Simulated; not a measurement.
**V_C in SiC (F-43m), charge +1**

One charge state (+1) of a vacancy in SiC (F-43m), run in a cell of 54 host atoms with 1 C taken out.

Calculated with an electronic-structure code; plane-wave PAW DFT, r2SCAN; relaxation and single points of a defect supercell at fixed charge in a uniform background.

**1. Starting point**

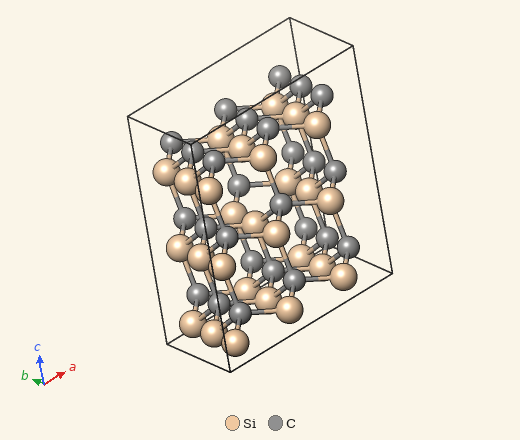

The cell as given, slightly off an axis (silicon light orange, carbon grey).

The cell holds 53 atoms: 27 Si and 26 C. Its edges and angles: a = 8.964 Å, b = 8.964 Å, c = 8.964 Å, α = 60.0°, β = 60.0°, γ = 60.0°. It derives from SiC (space group F-43m). Nearest the centre at fractional (0.417, 0.417, 0.417): Si44 at 1.83 Å, Si32 at 1.83 Å, Si28 at 1.83 Å, Si27 at 1.83 Å, C26 at 2.99 Å, C24 at 2.99 Å, C22 at 2.99 Å, C31 at 2.99 Å. The cell carries charge +1.

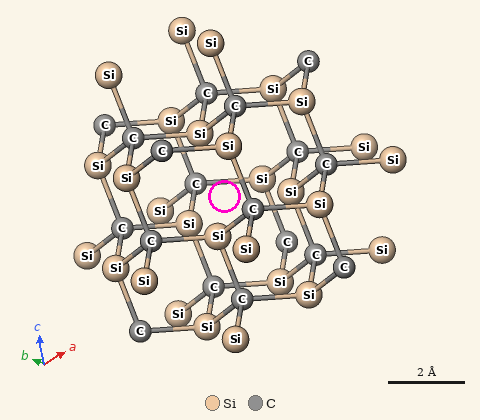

The atoms within 5 Å of the centre. A ring marks the centre wherever it is empty.

Screening for the image-charge correction: ε∞ = 7.06, ε0 = 10.43, computed on the host (DFPT, PBEsol, on the r2SCAN cell), and a cell off the functional's own equilibrium shifts the ionic part.

The relaxed host is scaled by −3.0 % along all axes; the dielectric constants are those of the unstrained host.

The cell's shortest repeat is 9.0 Å.

Spin is on, and the cell's moment is fixed at 1 μB.

**2. Geometry, r2SCAN**

Random displacements of about 0.05 Å break the site symmetry at the start, so that the relaxation can reach a distorted minimum if there is one. Forces are taken on a 2×2×2 shifted mesh. The cell holds 1 electron fewer than the neutral one, with a uniform background that keeps it neutral on the whole. The electron count is odd, so at least one spin is unpaired; this run locks the moment at 1 μB.

qp1_M1.relax/input.yaml reads:

```yaml
crystal:
  lattice:
    - [0.0, 6.33884207, 6.33884207]
    - [6.33884207, 0.0, 6.33884207]
    - [6.33884207, 6.33884207, 0.0]
  atoms:
    - { symbol: Si, position: [0.0, 0.0, 0.0] }
    - { symbol: C, position: [0.08333333, 0.08333333, 0.08333333] }
    - { symbol: Si, position: [0.0, 0.0, 0.33333333] }
    - { symbol: C, position: [0.08333333, 0.08333333, 0.41666667] }
    - { symbol: Si, position: [0.0, 0.0, 0.66666667] }
    - { symbol: C, position: [0.08333333, 0.08333333, 0.75] }
    - { symbol: Si, position: [0.0, 0.33333333, 0.0] }
    - { symbol: C, position: [0.08333333, 0.41666667, 0.08333333] }
    - { symbol: Si, position: [0.0, 0.33333333, 0.33333333] }
    - { symbol: C, position: [0.08333333, 0.41666667, 0.41666667] }
    - { symbol: Si, position: [0.0, 0.33333333, 0.66666667] }
    - { symbol: C, position: [0.08333333, 0.41666667, 0.75] }
    - { symbol: Si, position: [0.0, 0.66666667, 0.0] }
    - { symbol: C, position: [0.08333333, 0.75, 0.08333333] }
    - { symbol: Si, position: [0.0, 0.66666667, 0.33333333] }
    - { symbol: C, position: [0.08333333, 0.75, 0.41666667] }
    - { symbol: Si, position: [0.0, 0.66666667, 0.66666667] }
    - { symbol: C, position: [0.08333333, 0.75, 0.75] }
    - { symbol: Si, position: [0.33333333, 0.0, 0.0] }
    - { symbol: C, position: [0.41666667, 0.08333333, 0.08333333] }
    - { symbol: Si, position: [0.33333333, 0.0, 0.33333333] }
    - { symbol: C, position: [0.41666667, 0.08333333, 0.41666667] }
    - { symbol: Si, position: [0.33333333, 0.0, 0.66666667] }
    - { symbol: C, position: [0.41666667, 0.08333333, 0.75] }
    - { symbol: Si, position: [0.33333333, 0.33333333, 0.0] }
    - { symbol: C, position: [0.41666667, 0.41666667, 0.08333333] }
    - { symbol: Si, position: [0.33333333, 0.33333333, 0.33333333] }
    - { symbol: Si, position: [0.33333333, 0.33333333, 0.66666667] }
    - { symbol: C, position: [0.41666667, 0.41666667, 0.75] }
    - { symbol: Si, position: [0.33333333, 0.66666667, 0.0] }
    - { symbol: C, position: [0.41666667, 0.75, 0.08333333] }
    - { symbol: Si, position: [0.33333333, 0.66666667, 0.33333333] }
    - { symbol: C, position: [0.41666667, 0.75, 0.41666667] }
    - { symbol: Si, position: [0.33333333, 0.66666667, 0.66666667] }
    - { symbol: C, position: [0.41666667, 0.75, 0.75] }
    - { symbol: Si, position: [0.66666667, 0.0, 0.0] }
    - { symbol: C, position: [0.75, 0.08333333, 0.08333333] }
    - { symbol: Si, position: [0.66666667, 0.0, 0.33333333] }
    - { symbol: C, position: [0.75, 0.08333333, 0.41666667] }
    - { symbol: Si, position: [0.66666667, 0.0, 0.66666667] }
    - { symbol: C, position: [0.75, 0.08333333, 0.75] }
    - { symbol: Si, position: [0.66666667, 0.33333333, 0.0] }
    - { symbol: C, position: [0.75, 0.41666667, 0.08333333] }
    - { symbol: Si, position: [0.66666667, 0.33333333, 0.33333333] }
    - { symbol: C, position: [0.75, 0.41666667, 0.41666667] }
    - { symbol: Si, position: [0.66666667, 0.33333333, 0.66666667] }
    - { symbol: C, position: [0.75, 0.41666667, 0.75] }
    - { symbol: Si, position: [0.66666667, 0.66666667, 0.0] }
    - { symbol: C, position: [0.75, 0.75, 0.08333333] }
    - { symbol: Si, position: [0.66666667, 0.66666667, 0.33333333] }
    - { symbol: C, position: [0.75, 0.75, 0.41666667] }
    - { symbol: Si, position: [0.66666667, 0.66666667, 0.66666667] }
    - { symbol: C, position: [0.75, 0.75, 0.75] }
  host:
    repeats: [3, 3, 3]
    atoms:
      - { symbol: Si, position: [0.0, 0.0, 0.0] }
      - { symbol: C, position: [0.25, 0.25, 0.25] }
total_charge: 1
basis:
  ecutwfc: 500
  xc_grid: 2
hamiltonian:
  xc: r2scan
  pseudopotentials: { kind: paw, paw: { folder: soft_1 } }
kpoints:
  mp_grid: { grid: [2, 2, 2], shift: [0.5, 0.5, 0.5] }
magnetization:
  spin_polarized: true
  initial_magnetization: 1
  spin_locking: { lock_magnetization: hard }
scf:
  occupations: { method: fixed }
  max_iter: 60
output:
  forces: true
  charged_corrections:
    epsilon: 7.06
    static_epsilon: 10.43
    defect_position: [0.416667, 0.416667, 0.416667]
relax:
  f_tol: 0.02
  max_steps: 80
  random_displacement: { amplitude: 0.05, seed: 110 }
checkpoint:
  write: "../qp1_M1.relax.run"
  compress: false
  write_wavefunctions: true
  write_every: 100000
```

The run is started by

```sh
dft run input.yaml --threads 4 --pin off --max-ram 7536MiB --backend cpu --events-out ev --progress --plain --runs-dir out
```

Numbers of over 12 decimals in the logs are rounded to 6 here.

Output:

```text
[... repeated set-up lines and file paths are left out, and long positions are rounded to six places ...]
Warning: This run holds its total moment fixed (magnetization.spin_locking.lock_magnetization: hard) and mixes its density by anderson or broyden (scf.mixing.algorithm, typed or taken by auto). [...]
Engine: dft, x86_64-unknown-linux-gnu
Pseudopotentials: kind: paw
Pseudopotential: Si, paw, valence charge 4, recommended cutoff 500 eV (meta_gga), soft_1/Si.paw
Pseudopotential: C, paw, valence charge 4, recommended cutoff 500 eV (meta_gga), soft_1/C.paw
Functional definition: r2SCAN
  parameter k0 = 0.174
  parameter k1 = 0.065
  parameter a1 = 4.9479
  exchange = r2scan_x(k0 = k0, k1 = k1, a1 = a1)
  correlation = r2scan_c
Crystal: 53 atoms, lattice volume = 509.401 Å³
Basis set: ecut = 500 eV, 12939 PW (Γ), exchange–correlation on 144×144×144 points (8 copies of the dense FFT grid, shifted against one another)
Bands: 159, of which v1, the nominal top of the filled ones, is band 106 counted from 1 (105 counted from 0)
Symmetry: 1 space group operations
k-points: 4 of 8 (time reversal used)
Non-local potential: Si, projectors of the file, l = 0: 2, l = 1: 2, l = 2: 1
Non-local potential: C, projectors of the file, l = 0: 2, l = 1: 2, l = 2: 1
PAW form: soft (Blöchl's): semilocal exchange-correlation on the pseudo side does not see the compensation charge
PAW frozen core: Si, regenerated for the run's functional (the file was generated under x = pbe(κ = 0.804, μ = 0.219515), c = pbe(β = 0.066725))
PAW frozen core: C, regenerated for the run's functional (the file was generated under x = pbe(κ = 0.804, μ = 0.219515), c = pbe(β = 0.066725))
PAW one-centre angular grid: Si, 302 points (default); XC on 160 Gauss nodes
PAW one-centre angular grid: C, 302 points (default); XC on 219 of its mesh's 2255 points in the sphere
Initial density: superposition of atomic densities (chi_scale 0.1, normalization cell)
Starting moments: Σ|m| = 1 μB on 53 of 53 sites
Initial wavefunctions: pseudopotential atomic-orbital guess
Functional: x = r2scan, c = r2scan; τ floored in thin density (d = 2e-4 eV/Å³)
SCF iter   1: F=—  HF=-23860.701940 eV  |F-HF|=—  |Δ(HF+E_count)|=         —  Δρ=8.22e-2 (↑8.09e-2 ↓8.22e-2)  dr2=1.69e2  dr2_τ=4.47e0  dr2_m=5.89e-3  M=1.000 μB ∫|m|=1.000 μB  β_m=1.20  ethr=3.10e-3  ⟨swp⟩=5.0  Hψ=4484  notcnv=0  defer=398
preconditioner: auto → Resta (q_TF=auto, 2.356 Å⁻¹)  ε∞=3.8  [insulator: Δε(μ)=0.209 eV  Ē_g=14.387 eV  n_scr=112 (ndim 8)  ℏωp=23.9 eV  f_vac=0.000  ε∞_Penn≈3.8]
spin=Collinear: Resta preconditioning applied to the charge; magnetization (m = ρ↑ − ρ↓) channel mixes plain (no charge-response kernel on spin).
SCF iter   2: F=—  HF=-23827.256911 eV  |F-HF|=—  |Δ(HF+E_count)|=    3.34e1  Δρ=4.75e-2 (↑4.75e-2 ↓4.75e-2)  dr2=5.53e1  dr2_τ=2.29e-1  dr2_m=6.88e-3  M=1.000 μB ∫|m|=1.035 μB  β_m=1.20  ethr=3.10e-3  ⟨swp⟩=3.0  Hψ=2258  notcnv=0  defer=396  κ⁻¹=1.0e0(r=1)
SCF iter   3: F=—  HF=-23815.711936 eV  |F-HF|=—  |Δ(HF+E_count)|=    1.15e1  Δρ=1.69e-2 (↑1.69e-2 ↓1.68e-2)  dr2=4.15e0  dr2_τ=1.99e-2  dr2_m=1.87e-3  M=1.000 μB ∫|m|=1.136 μB  β_m=1.20  ethr=3.10e-3  ⟨swp⟩=3.6  Hψ=2204  notcnv=0  defer=402  κ⁻¹=6.1e-2(r=2)
SCF iter   4: F=—  HF=-23816.112500 eV  |F-HF|=—  |Δ(HF+E_count)|=   4.01e-1  Δρ=1.11e-2 (↑1.11e-2 ↓1.11e-2)  dr2=1.47e0  dr2_τ=8.09e-3  dr2_m=2.37e-4  M=1.000 μB ∫|m|=1.120 μB  β_m=1.20  ethr=1.97e-3  ⟨swp⟩=3.0  Hψ=1904  notcnv=0  defer=411  κ⁻¹=3.3e-3(r=3)
SCF iter   5: F=—  HF=-23816.390828 eV  |F-HF|=—  |Δ(HF+E_count)|=   2.78e-1  Δρ=1.43e-3 (↑1.41e-3 ↓1.43e-3)  dr2=4.42e-2  dr2_τ=2.48e-4  dr2_m=6.84e-4  M=1.000 μB ∫|m|=1.132 μB  β_m=1.20  ethr=6.94e-4  ⟨swp⟩=3.9  Hψ=1759  notcnv=0  defer=411  κ⁻¹=1.1e-4(r=4)
SCF iter   6: F=—  HF=-23816.395535 eV  |F-HF|=—  |Δ(HF+E_count)|=   4.71e-3  Δρ=8.39e-4 (↑8.37e-4 ↓8.39e-4)  dr2=1.19e-2  dr2_τ=7.00e-5  dr2_m=7.33e-5  M=1.000 μB ∫|m|=1.098 μB  β_m=1.20  ethr=2.10e-5  ⟨swp⟩=3.0  Hψ=1663  notcnv=0  defer=412  κ⁻¹=8.7e-5(r=5)
SCF iter   7: F=—  HF=-23816.396575 eV  |F-HF|=—  |Δ(HF+E_count)|=   1.04e-3  Δρ=3.77e-4 (↑3.77e-4 ↓3.56e-4)  dr2=1.45e-3  dr2_τ=1.36e-5  dr2_m=3.77e-5  M=1.000 μB ∫|m|=1.096 μB  β_m=1.20  ethr=5.62e-6  ⟨swp⟩=3.0  Hψ=1557  notcnv=0  defer=412  κ⁻¹=7.3e-6(r=6)
SCF iter   8: F=—  HF=-23816.397371 eV  |F-HF|=—  |Δ(HF+E_count)|=   7.96e-4  Δρ=2.32e-4 (↑2.29e-4 ↓2.32e-4)  dr2=5.66e-4  dr2_τ=4.11e-6  dr2_m=2.24e-6  M=1.000 μB ∫|m|=1.096 μB  β_m=1.20  ethr=6.88e-7  ⟨swp⟩=2.0  Hψ=1834  notcnv=0  defer=412  κ⁻¹=2.5e-6(r=7)
SCF iter   9: F=—  HF=-23816.397592 eV  |F-HF|=—  |Δ(HF+E_count)|=   2.20e-4  Δρ=5.78e-5 (↑5.78e-5 ↓5.65e-5)  dr2=3.79e-5  dr2_τ=4.37e-7  dr2_m=2.68e-6  M=1.000 μB ∫|m|=1.098 μB  β_m=1.20  ethr=2.68e-7  ⟨swp⟩=2.0  Hψ=1619  notcnv=0  defer=412  κ⁻¹=3.8e-7(r=8)
SCF iter  10: F=—  HF=-23816.397620 eV  |F-HF|=—  |Δ(HF+E_count)|=   2.84e-5  Δρ=2.10e-5 (↑1.98e-5 ↓2.10e-5)  dr2=7.71e-6  dr2_τ=3.03e-8  dr2_m=1.13e-7  M=1.000 μB ∫|m|=1.096 μB  β_m=1.20  ethr=4.74e-9  ⟨swp⟩=4.6  Hψ=3696  notcnv=0  κ⁻¹=1.4e-7(r=8)
SCF iter  11: F=—  HF=-23816.397620 eV  |F-HF|=—  |Δ(HF+E_count)|=   2.99e-7  Δρ=1.02e-5 (↑1.02e-5 ↓1.01e-5)  dr2=1.64e-6  dr2_τ=8.79e-9  dr2_m=4.24e-8  M=1.000 μB ∫|m|=1.096 μB  β_m=1.20  ethr=3.65e-9  ⟨swp⟩=4.0  Hψ=3503  notcnv=0  κ⁻¹=5.6e-7(r=8)
SCF iter  12: F=-23816.397620 eV  HF=-23816.397620 eV  |F-HF|=9.20e-8  |Δ(HF+E_count)|=   2.95e-7  Δρ=4.98e-6 (↑4.65e-6 ↓4.98e-6)  dr2=3.56e-7  dr2_τ=2.04e-9  dr2_m=9.77e-9  M=1.000 μB ∫|m|=1.096 μB  ethr=7.76e-10  ⟨swp⟩=3.4  Hψ=2874  notcnv=0
SCF 1 converged in 12 iterations: F = -23816.397620 eV  dr2 = 3.56e-7
  greatest PAW one-centre occupation: 0.681 electrons in one spin orbital (limit 2), on the C atom at site 15 (counted from 0), in its partial waves of l = 0
relax step   1: F+E_penalty+E_count = -23816.39762015 eV  Δ(F+E_penalty+E_count) = +0.000e0 eV  max|allowed force component| = 2.833e0 eV/Å  Δτ_max = 0.0000 Å  (12 SCF iters, dr2 threshold 1.00e-5 eV, accepted)
[... the SCF cycles and remarks between the steps are left out from here to the last step ...]
relax step   2: F+E_penalty+E_count = -23817.82230314 eV  Δ(F+E_penalty+E_count) = -1.425e0 eV  max|allowed force component| = 1.538e0 eV/Å  Δτ_max = 0.0574 Å  (7 SCF iters, dr2 threshold 1.00e-4 eV, accepted)
relax step   3: F+E_penalty+E_count = -23818.24335064 eV  Δ(F+E_penalty+E_count) = -4.210e-1 eV  max|allowed force component| = 9.159e-2 eV/Å  Δτ_max = 0.0364 Å  (6 SCF iters, dr2 threshold 1.00e-4 eV, accepted)
[...]
SCF iter   3: F=—  HF=-23818.251435 eV  |F-HF|=—  |Δ(HF+E_count)|=   3.17e-5  Δρ=6.90e-5 (↑6.71e-5 ↓6.90e-5)  dr2=8.95e-5  dr2_τ=1.53e-7  dr2_m=5.64e-8  M=1.000 μB ∫|m|=1.081 μB  β_m=1.20  ethr=1.56e-7  ⟨swp⟩=2.2  Hψ=1646  notcnv=0  defer=397  κ⁻¹=2.5e-1(r=2)
SCF iter   4: F=—  HF=-23818.251698 eV  |F-HF|=—  |Δ(HF+E_count)|=   2.63e-4  Δρ=3.93e-5 (↑2.48e-5 ↓3.93e-5)  dr2=1.94e-5  dr2_τ=3.81e-8  dr2_m=5.89e-7  M=1.000 μB ∫|m|=1.080 μB  β_m=1.20  ethr=4.24e-8  ⟨swp⟩=2.0  Hψ=1518  notcnv=0  defer=389  κ⁻¹=2.5e-2(r=3)
SCF iter   5: F=—  HF=-23818.251714 eV  |F-HF|=—  |Δ(HF+E_count)|=   1.63e-5  Δρ=8.20e-6 (↑8.20e-6 ↓8.13e-6)  dr2=1.22e-6  dr2_τ=5.54e-9  dr2_m=1.44e-8  M=1.000 μB ∫|m|=1.080 μB  β_m=1.20  ethr=9.19e-9  ⟨swp⟩=3.0  Hψ=1885  notcnv=0  defer=389  κ⁻¹=1.1e-3(r=4)
SCF iter   6: F=—  HF=-23818.251714 eV  |F-HF|=—  |Δ(HF+E_count)|=   3.05e-7  Δρ=4.62e-6 (↑4.62e-6 ↓4.52e-6)  dr2=3.33e-7  dr2_τ=1.03e-9  dr2_m=3.99e-9  M=1.000 μB ∫|m|=1.080 μB  β_m=1.20  ethr=5.78e-10  ⟨swp⟩=2.0  Hψ=1527  notcnv=0  defer=389  κ⁻¹=4.7e-4(r=5)
SCF iter   7: F=—  HF=-23818.251714 eV  |F-HF|=—  |Δ(HF+E_count)|=   1.41e-7  Δρ=1.96e-6 (↑1.79e-6 ↓1.96e-6)  dr2=4.75e-8  dr2_τ=2.18e-10  dr2_m=1.15e-9  M=1.000 μB ∫|m|=1.080 μB  β_m=1.20  ethr=4.74e-11  ⟨swp⟩=5.0  Hψ=3651  notcnv=0  κ⁻¹=1.1e-4(r=6)
SCF iter   8: F=—  HF=-23818.251714 eV  |F-HF|=—  |Δ(HF+E_count)|=   3.18e-8  Δρ=8.00e-7 (↑7.29e-7 ↓8.00e-7)  dr2=8.66e-9  dr2_τ=4.66e-11  dr2_m=2.63e-10  M=1.000 μB ∫|m|=1.080 μB  β_m=1.20  ethr=2.25e-11  ⟨swp⟩=4.0  Hψ=3507  notcnv=0  κ⁻¹=2.3e-5(r=7)
SCF iter   9: F=-23818.251714 eV  HF=-23818.251714 eV  |F-HF|=8.44e-10  |Δ(HF+E_count)|=   5.61e-9  Δρ=3.36e-7 (↑3.36e-7 ↓3.28e-7)  dr2=1.64e-9  dr2_τ=7.67e-12  dr2_m=5.31e-11  M=1.000 μB ∫|m|=1.080 μB  ethr=4.10e-12  ⟨swp⟩=4.0  Hψ=2807  notcnv=0
SCF 19 converged in 9 iterations: F = -23818.251714 eV  dr2 = 1.64e-9
relax step  19: F+E_penalty+E_count = -23818.25171439 eV  Δ(F+E_penalty+E_count) = -1.672e-4 eV  max|allowed force component| = 6.782e-3 eV/Å  Δτ_max = 0.0045 Å  (9 SCF iters, accepted)
NSCF: frozen V_eff on 4 k-points
the band table was solved once a step of the walk had ended and its energy, with any forces and stress, was formed, with the checks that follow a solve (7557 applications of the Hamiltonian). They found nothing against the state; [...]
iter 1 solved again at ethr=1.00e-12 eV; its pass at ethr=3.10e-3 eV (dr2=1.63e-9 eV) is discarded
SCF iter   1: F=—  HF=-23818.251714 eV  |F-HF|=—  |Δ(HF+E_count)|=         —  Δρ=3.35e-7 (↑3.35e-7 ↓3.27e-7)  dr2=1.63e-9  dr2_τ=7.67e-12  dr2_m=5.24e-11  M=1.000 μB ∫|m|=1.080 μB  β_m=1.20  ethr=1.00e-12  ⟨swp⟩=2.0  Hψ=4350  notcnv=0
SCF iter   2: F=-23818.251714 eV  HF=-23818.251714 eV  |F-HF|=5.28e-10  |Δ(HF+E_count)|=  7.42e-10  Δρ=2.41e-7 (↑2.41e-7 ↓2.36e-7)  dr2=8.62e-10  dr2_τ=3.57e-12  dr2_m=5.43e-12  M=1.000 μB ∫|m|=1.080 μB  ethr=1.00e-12  ⟨swp⟩=2.6  Hψ=2106  notcnv=0
SCF 20 converged in 2 iterations: F = -23818.251714 eV  dr2 = 8.62e-10
NSCF: frozen V_eff on 4 k-points
the band table was solved once a step of the walk had ended and its energy, with any forces and stress, was formed, with the checks that follow a solve (4823 applications of the Hamiltonian). They found nothing against the state; [...]
SCF converged after 2 iterations
Stability not checked: this state was not tested for a lower state beside it, because the mixer in use, unlike msr1, does not test its closes by its own steps (another_mixer; see scf.mixing.algorithm and scf.lower_state_search)
Magnetization: 1.0000 μB (106.0000 up, 105.0000 down)
Absolute magnetization: 1.0830 μB (∫|ρ↑−ρ↓|, with the PAW one-centre terms)
Spin contamination: 0.0103 ħ² per cell (⟨S²⟩ above its minimum at these occupations)
Per-site moments (μB) at R_I (Å): [(0.00034968, 0.754162), (0.000705662, 0.752501), (0.00609069, 0.752886), [... 50 left out ...]
Free energy (F): -23818.251714 eV
Harris-Foulkes:  -23818.251714 eV  (|F-HF|=5.28e-10)
Internal energy: -23818.251714 eV  (E = F + TS)
E sigma→0 (E₀):  -23818.251714 eV
Fermi energy:    12.200582 (↑ 12.200582, ↓ 10.200650) eV
--- Per-component energies (eV) ---
  E_band       = 844.620581
  E_kinetic    = 3629.063772
  E_local      = -2469.828781  (includes V_loc(G=0)·N_el)
  E_nonlocal   = 1189.981346
  E_hartree    = 881.050380
  E_xc         = -2721.972146
  E_vxc        = -3157.279934  (∫ρ·V_xc dr)
  E_paw        = -16645.696941  (= ΣΔE_a)
  E_vpaw       = -255.322499  (= ΣTr[D̂ρ^β])
  E_aug_tail   = 0.000373  (compensation charges beyond the density's cutoff)
  E_vtau       = 145.905656  (kinetic-family band-sum trace: ∫τ·v_τ [+ j·A + Jᵃ·Aᵃ] dr)
  E_ewald      = -7678.141902
  E_core_change = -2.707815  (= ΣΔE_core)
  E_smearing   = -0.000000  (= −TS)
  E_closure    = 0.000000  (closes the sum)
  E_deformation_potential = 19.567858  (in the stress; not in F)
  Σ components = -23818.251714   (vs F -23818.251714, Δ=0.00e0)
--- Forces (eV/Å), atoms counted from 1 ---
  atom   1  Si     0.00031304    -0.00151093    -0.00137609
  atom   2  C      0.00090955    -0.00039618    -0.00131614
  [... 13 atoms left out ...]
  atom  16  C      0.00538032    -0.00134297     0.00351035
  [... 7 atoms left out ...]
  atom  24  C     -0.00187887     0.00250675    -0.00170434
  [... 2 atoms left out ...]
  atom  27  Si     0.00124887     0.00302332    -0.00263598
  atom  28  Si     0.00054345    -0.00124556    -0.00139868
  atom  29  C      0.00184636     0.00109218     0.00226698
  [... 1 atom left out ...]
  atom  31  C      0.00174624    -0.00073662     0.00530598
  atom  32  Si     0.00144951     0.00178704     0.00076463
  atom  33  C     -0.00111487     0.00194354    -0.00032126
  [... 10 atoms left out ...]
  atom  44  Si    -0.00095434     0.00249883     0.00080297
  atom  45  C     -0.00105464     0.00223368     0.00168577
  [... 8 atoms left out ...]
  max |Σ_I F_I| component: 3.47e-3 eV/Å
--- Charged-cell corrections in eV (Makov–Payne, q = +1.000 e, ε = 10.430) ---
  F (periodic)     = -23818.251714  (uncorrected; the corrections below are reported, never added to it)
  E_corr1          = +0.249646  (monopole, q²α_M/2εL)
  F Makov-Payne    = -23818.002069  (F + E_corr1; no measured alignment; for a localised charge, not one spread in a band: unchecked)
  no potential alignment in this run, which stands beside a crystal: run the host's input off dft write-host-input, and read the two finished runs by dft place-levels (neither reads a slab, a wire or a sheet, whose cell leaves a vacuum)
--- Band table (eV; the first three rows and the last of 8) ---
  k-point 0 ↑: bands = ["-6.3045", "-5.1408", "-4.4454", "-4.4308", [... 151 left out ...] "19.5205", "19.5337", "19.5911", "19.5944"]
  k-point 1 ↑: bands = ["-5.9114", "-5.5210", "-5.1248", "-4.7969", [... 151 left out ...] "19.6568", "19.6869", "19.7118", "19.7613"]
  [... further k-points left out ...]
--- Relaxed structure (19 steps of the walk, 17 accepted, 0 SCFs on fresh bases) ---
  F+E_penalty+E_count = -23818.25171439 eV   max|allowed force component| = 6.782e-3 eV/Å
  atoms:
    - { symbol: Si, position: [-0.000557, 0.000218, 0.000108] }
    - { symbol: C, position: [0.083060, 0.083260, 0.083731] }
    [... 13 atoms left out ...]
    - { symbol: C, position: [0.081353, 0.748868, 0.417961] }
    [... 7 atoms left out ...]
    - { symbol: C, position: [0.418536, 0.081522, 0.749684] }
    [... 2 atoms left out ...]
    - { symbol: Si, position: [0.328871, 0.341442, 0.329520] }
    - { symbol: Si, position: [0.339945, 0.329752, 0.668055] }
    - { symbol: C, position: [0.418615, 0.417309, 0.749882] }
    [... 1 atom left out ...]
    - { symbol: C, position: [0.417274, 0.748875, 0.082034] }
    - { symbol: Si, position: [0.329574, 0.665450, 0.330251] }
    - { symbol: C, position: [0.415981, 0.745231, 0.416668] }
    [... 10 atoms left out ...]
    - { symbol: Si, position: [0.667335, 0.329762, 0.340619] }
    - { symbol: C, position: [0.749174, 0.417314, 0.419303] }
    [... 8 atoms left out ...]
```

Elapsed: 6.1 min, on 4 threads of Intel Xeon 6975P-C (Granite Rapids), shared host; peak memory 3 GiB.

(Continued in part 2 of 2.)

[Logs are printed without paths, hosts, clocks, repeated set-up lines and the standing remarks that a program may print on its own settings, such as how far it seeks lower states.]

[Hosts, paths, dates, database ids (printed as entryN), source tags and the programs' standing remarks are cut or masked in the printed files.]

[A defect's name tells the site on which it was built; relaxed atoms can leave that site.]

[For some hosts the program warned that the k-mesh of the response run may be too coarse for force constants and the static dielectric constant; such warnings are not shown here.]
